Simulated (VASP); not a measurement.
# How the atoms sit in LuSb

LuSb in the cubic space group Fm3̄m, with a = 5.923 Å. The picture shows the structure after relaxing cell and atoms with PBEsol with D3(BJ) dispersion in VASP.

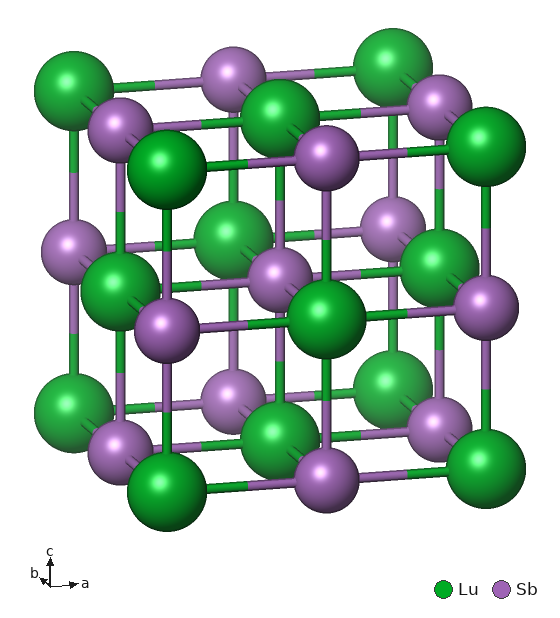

The picture shows more atoms than one cell owns: a corner is shared by eight cells, an edge by four and a face by two. That gives:

| element | place | drawn | share of each | atoms |
| --- | --- | --- | --- | --- |
| Lu | at a corner | 8 | 1/8 | 1 |
| Lu | on a face | 6 | 1/2 | 3 |
| Sb | on an edge | 12 | 1/4 | 3 |
| Sb | inside | 1 | 1 | 1 |

So the cell holds 4 Lu and 4 Sb, which is four formula units of LuSb.

Its volume is 207.78 Å³ and the atoms in it weigh 1186.91 u, so the density is 1186.91 × 1.6605 / 207.78 = 9.49 g/cm³.

Cost of the run (VASP, cell relaxation, PBEsol+D3(BJ), LuSb, 2 atoms, k-mesh 12×12×12, cutoff 450 eV): 21 s of wall time on 4 MPI ranks of Intel Xeon Platinum 8488C (Sapphire Rapids), shared host.
